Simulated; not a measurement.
# What a change does: geometry relaxation on CaHg

System: CaHg (Pm-3m, 2 atoms in the cell).
Method of run A: DFT, PBEsol, plane waves, PAW, no spin polarisation.

The structure derives from a Materials Project entry. Text and figures count atoms from 1; the logs count them from 0 in places.

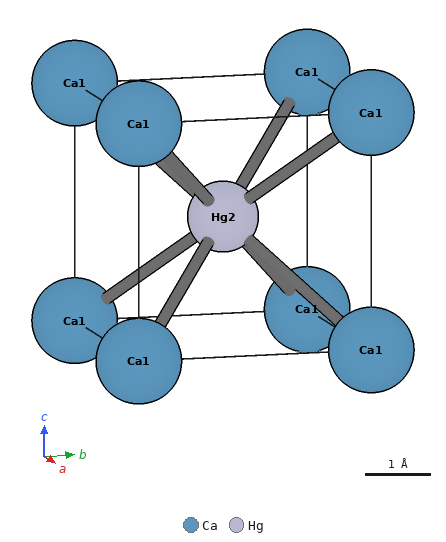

The input geometry (ball-and-stick view of the cell of the calculation, seen slightly off an axis; atoms are numbered from 1 in the order of the input). An atom can appear more than once, as a periodic image.

**Input, run A**
```yaml
crystal:
  lattice:
    - [3.75465468, 0.0, 0.0]
    - [0.0, 3.75465468, 0.0]
    - [0.0, 0.0, 3.75465468]
  atoms:
    - { symbol: Ca, position: [0.0, 0.0, 0.0] }
    - { symbol: Hg, position: [0.5, 0.5, 0.5] }
  symmetry: { detect: false }
kpoints:
  mp_grid: { grid: [10, 10, 10] }
scf:
  occupations: { method: fermi_dirac, width: 0.05 }
hamiltonian:
  xc: pbesol
  pseudopotentials: { kind: paw }
relax:
  f_tol: 0.002
  max_steps: 80
  cell: {}
output:
  forces: true
  stress: true
accuracy: high
```

Command:
```bash
dft run input.yaml --threads 1 --pin off --max-ram 3072MiB --backend cpu --events-out ev --progress --plain --runs-dir out
```

Hardware: 1 thread of Intel Xeon (Sapphire Rapids), 64 GiB of memory available, shared host.

**Output, shortened to warnings, some set-up lines, iterations and results (run A)**
```
Basis set: ecut = 420 eV, 1021 PW (Γ), exchange–correlation on 60×60×60 points (8 copies of the dense FFT grid, shifted against one another)
Symmetry: 1 space group operations
k-points: 504 of 1000 (time reversal used)
Initial density: superposition of atomic densities (neutral atoms: chi_scale 0, normalization atom), corrected by the library's trained network
[...]
SCF iter   1: F=—  HF=-15462.985465 eV  |F-HF|=—  |Δ(HF+E_count)|=         —  Δρ=3.06e-3  dr2=5.73e-3  ethr=1.77e-3  ⟨swp⟩=6.2  Hψ=48663  notcnv=0
SCF iter   2: F=—  HF=-15462.984442 eV  |F-HF|=—  |Δ(HF+E_count)|=   1.02e-3  Δρ=1.58e-3  dr2=1.71e-3  ethr=1.91e-5  ⟨swp⟩=2.6  Hψ=19936  notcnv=0  defer=10
SCF iter   3: F=—  HF=-15462.983763 eV  |F-HF|=—  |Δ(HF+E_count)|=   6.78e-4  Δρ=4.23e-4  dr2=1.04e-4  ethr=5.69e-6  ⟨swp⟩=2.0  Hψ=17085  notcnv=0  defer=11
SCF iter   4: F=—  HF=-15462.983744 eV  |F-HF|=—  |Δ(HF+E_count)|=   1.95e-5  Δρ=1.53e-4  dr2=1.65e-5  ethr=3.45e-7  ⟨swp⟩=2.4  Hψ=16505  notcnv=0  defer=10
SCF iter   5: F=—  HF=-15462.983739 eV  |F-HF|=—  |Δ(HF+E_count)|=   4.47e-6  Δρ=3.59e-5  dr2=9.80e-7  ethr=5.49e-8  ⟨swp⟩=2.0  Hψ=13203  notcnv=0  defer=10
[... 20 lines ...]
SCF iter   3: F=—  HF=-15462.989419 eV  |F-HF|=—  |Δ(HF+E_count)|=   3.05e-8  Δρ=3.06e-6  dr2=1.47e-9  ethr=1.51e-10  ⟨swp⟩=2.3  Hψ=16719  notcnv=0
SCF iter   4: F=—  HF=-15462.989419 eV  |F-HF|=—  |Δ(HF+E_count)|=  5.20e-10  Δρ=4.10e-7  dr2=1.47e-10  ethr=4.89e-12  ⟨swp⟩=2.0  Hψ=12912  notcnv=0
SCF iter   5: F=-15462.989419 eV  HF=-15462.989419 eV  |F-HF|=0.00e0  |Δ(HF+E_count)|=  2.91e-11  Δρ=1.04e-7  dr2=1.00e-11  ethr=1.00e-12  ⟨swp⟩=5.9  Hψ=40243  notcnv=0
SCF 4 converged in 5 iterations: F = -15462.989419 eV  dr2 = 1.00e-11
relax step   4: F+E_penalty+E_count = -15462.98941925 eV  Δ(F+E_penalty+E_count) = +1.886e-4 eV  max|allowed force component| = 5.270e-4 eV/Å  Δτ_max = 0.0000 Å  P = +0.007 …
basis re-selected at this cell: Δ(F+E_penalty+E_count) = +1.886e-4 eV, ΔP = +0.001 GPa vs the last step (what re-selecting the basis moved, of the pressure what is left beyond the Pulay correction that the steps carried, after the strain that the cell walked since its last selection, with what the …
WARN: the relaxation ended near the 48 symmetry operations of its rattled start. A stable structure does so, and so can a saddle point along a move or strain that wasn't checked. `relax.random_displacement` or `relax.escape_saddle: true` tries the moves, and a distorted `crystal.lattice` a strain
SCF converged after 5 iterations
Free energy (F): -15462.989419 eV
Harris-Foulkes:  -15462.989419 eV  (|F-HF|=0.00e0)
Internal energy: -15462.980439 eV  (E = F + TS)
E sigma→0 (E₀):  -15462.984929 eV
Entropy (-TS):   -0.008980 eV (-4.490 meV/atom)
Fermi energy:    11.171311 eV
--- Per-component energies (eV) ---
  E_band       = -573.207578
  E_kinetic    = 882.465471
  E_local      = -3596.913641  (includes V_loc(G=0)·N_el)
  E_nonlocal   = 138.576895
  E_hartree    = 1471.776413
  E_xc         = -355.760282
  E_vxc        = -433.324038  (∫ρ·V_xc dr)
  E_paw        = -10636.429011  (= ΣΔE_a)
  E_vpaw       = -507.566099  (= ΣTr[D̂ρ^β])
  E_aug_tail   = 0.000893  (compensation charges beyond the density's cutoff)
  E_ewald      = -3367.144623
  E_core_change = 0.447446  (= ΣΔE_core)
  E_smearing   = -0.008980  (= −TS)
  E_closure    = -0.000000  (closes the sum)
  Σ components = -15462.989419   (vs F -15462.989419, Δ=0.00e0)
--- Forces (eV/Å), atoms counted from 1 ---
  atom   1  Ca    -0.00002678    -0.00052626    -0.00017856
  atom   2  Hg     0.00002686     0.00052779     0.00017909
  max |Σ_I F_I| component: 1.53e-6 eV/Å
--- Stress (GPa, compression-positive) ---
        0.006646      -0.000001      -0.000000
       -0.000001       0.006715      -0.000005
       -0.000000      -0.000005       0.006654
  P = ⅓ Tr σ = 0.0067 GPa (0.067 kbar)
--- Relaxed structure (3 steps of the walk, 3 accepted, 1 SCFs on fresh bases) ---
  F+E_penalty+E_count = -15462.98941925 eV   max|allowed force component| = 5.270e-4 eV/Å   (the final SCF, on the basis selected at the relaxed cell)
  cell:  # Å, volume = 51.4512 Å³
    - [3.7193377616376053, 4.7821333969778165e-8, 1.5923604939876437e-8]
[...]
```

For run B the input was changed thus:
```diff
-  symmetry: { detect: false }
-accuracy: high
+  write_density: true
+  write_potential: true
+  elf: true
+  volumetric_format: npy
```

Predict how the results change.

The energy doesn't change within 0.01 meV per atom. The number of SCF iterations is the same. The irreducible k-points go from 504 to 56. On the same kind of shared host run B took about 0.072 times as long.

**Output, shortened to warnings, some set-up lines, iterations and results (run B)**
```
Basis set: ecut = 420 eV, 1021 PW (Γ), exchange–correlation on 54×54×54 points (8 copies of the dense FFT grid, shifted against one another)
Symmetry: 48 space group operations
k-points: 56 of 1000
Initial density: superposition of atomic densities (neutral atoms: chi_scale 0, normalization atom), corrected by the library's trained network
[...]
SCF iter   1: F=—  HF=-15462.985812 eV  |F-HF|=—  |Δ(HF+E_count)|=         —  Δρ=3.06e-3  dr2=5.73e-3  ethr=1.77e-3  ⟨swp⟩=6.1  Hψ=5320  notcnv=0
SCF iter   2: F=—  HF=-15462.984805 eV  |F-HF|=—  |Δ(HF+E_count)|=   1.01e-3  Δρ=1.58e-3  dr2=1.71e-3  ethr=1.91e-5  ⟨swp⟩=2.6  Hψ=2206  notcnv=0  defer=2
SCF iter   3: F=—  HF=-15462.984127 eV  |F-HF|=—  |Δ(HF+E_count)|=   6.78e-4  Δρ=4.24e-4  dr2=1.04e-4  ethr=5.70e-6  ⟨swp⟩=2.0  Hψ=1889  notcnv=0  defer=3
SCF iter   4: F=—  HF=-15462.984108 eV  |F-HF|=—  |Δ(HF+E_count)|=   1.87e-5  Δρ=1.53e-4  dr2=1.71e-5  ethr=3.45e-7  ⟨swp⟩=2.6  Hψ=1828  notcnv=0  defer=3
SCF iter   5: F=—  HF=-15462.984110 eV  |F-HF|=—  |Δ(HF+E_count)|=   2.07e-6  Δρ=3.63e-5  dr2=1.03e-6  ethr=5.71e-8  ⟨swp⟩=2.1  Hψ=1515  notcnv=0  defer=3
[... 20 lines ...]
SCF iter   3: F=—  HF=-15462.989419 eV  |F-HF|=—  |Δ(HF+E_count)|=   3.03e-8  Δρ=3.04e-6  dr2=1.44e-9  ethr=1.50e-10  ⟨swp⟩=2.3  Hψ=1858  notcnv=0
SCF iter   4: F=—  HF=-15462.989419 eV  |F-HF|=—  |Δ(HF+E_count)|=  5.00e-10  Δρ=3.90e-7  dr2=1.24e-10  ethr=4.81e-12  ⟨swp⟩=2.0  Hψ=1453  notcnv=0
SCF iter   5: F=-15462.989419 eV  HF=-15462.989419 eV  |F-HF|=1.27e-11  |Δ(HF+E_count)|=  1.82e-11  Δρ=1.14e-7  dr2=1.52e-11  ethr=1.00e-12  ⟨swp⟩=5.6  Hψ=4407  notcnv=0
SCF 4 converged in 5 iterations: F = -15462.989419 eV  dr2 = 1.52e-11
relax step   4: F+E_penalty+E_count = -15462.98941925 eV  Δ(F+E_penalty+E_count) = +1.886e-4 eV  max|allowed force component| = 5.890e-29 eV/Å  Δτ_max = 0.0000 Å  P = +0.006 …
basis re-selected at this cell: Δ(F+E_penalty+E_count) = +1.886e-4 eV, ΔP = +0.001 GPa vs the last step (what re-selecting the basis moved, of the pressure what is left beyond the Pulay correction that the steps carried, after the strain that the cell walked since its last selection, with what the …
SCF converged after 5 iterations
Free energy (F): -15462.989419 eV
Harris-Foulkes:  -15462.989419 eV  (|F-HF|=1.27e-11)
Internal energy: -15462.980439 eV  (E = F + TS)
E sigma→0 (E₀):  -15462.984929 eV
Entropy (-TS):   -0.008980 eV (-4.490 meV/atom)
Fermi energy:    11.171087 eV
--- Per-component energies (eV) ---
  E_band       = -573.213986
  E_kinetic    = 882.465055
  E_local      = -3596.942776  (includes V_loc(G=0)·N_el)
  E_nonlocal   = 138.576950
  E_hartree    = 1471.787849
  E_xc         = -355.760075
  E_vxc        = -433.323758  (∫ρ·V_xc dr)
  E_paw        = -10636.429037  (= ΣΔE_a)
  E_vpaw       = -507.566132  (= ΣTr[D̂ρ^β])
  E_aug_tail   = 0.000893  (compensation charges beyond the density's cutoff)
  E_ewald      = -3367.126745
  E_core_change = 0.447446  (= ΣΔE_core)
  E_smearing   = -0.008980  (= −TS)
  E_closure    = -0.000000  (closes the sum)
  Σ components = -15462.989419   (vs F -15462.989419, Δ=0.00e0)
--- Forces (eV/Å), atoms counted from 1 ---
  atom   1  Ca    -0.00000000     0.00000000    -0.00000000
  atom   2  Hg     0.00000000     0.00000000     0.00000000
  max |Σ_I F_I| component: 1.18e-28 eV/Å
--- Stress (GPa, compression-positive) ---
        0.005991      -0.000000      -0.000000
       -0.000000       0.005991       0.000000
       -0.000000       0.000000       0.005991
  P = ⅓ Tr σ = 0.0060 GPa (0.060 kbar)
--- Relaxed structure (3 steps of the walk, 3 accepted, 1 SCFs on fresh bases) ---
  F+E_penalty+E_count = -15462.98941925 eV   max|allowed force component| = 5.890e-29 eV/Å   (the final SCF, on the basis selected at the relaxed cell)
  cell:  # Å, volume = 51.4521 Å³
    - [3.719354553156632, 5.132678533430436e-34, -1.925929944387236e-34]
    - [5.132678533430436e-34, 3.719354553156632, 0.0]
    - [-1.925929944387236e-34, 0.0, 3.719354553156632]
  atoms:
[...]
```

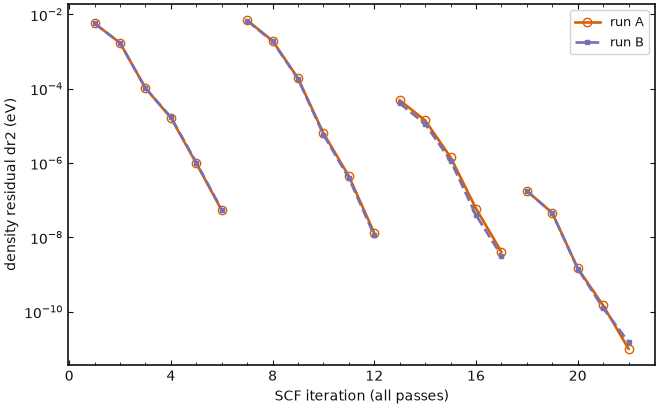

Convergence of the two runs: density residual dr2 against the SCF iteration. A break in a curve parts two SCF passes. Run A takes 22 iterations in all, and run B takes 22.

**The two runs side by side**

```tsv
quantity	run A	run B
outcome	converged	converged
free energy per atom (eV)	−7731.4947	−7731.4947
energy per atom, smearing taken to zero (eV)	−7731.4925	−7731.4925
pressure (GPa)	0.01	0.01
largest force (eV/Å)	0.001	0.000
SCF iterations	22	22
irreducible k-points	504	56
wall time (shared host)	1.8 min	7.9 s
```

For both runs: Spin–orbit coupling is left out, which matters for Hg.
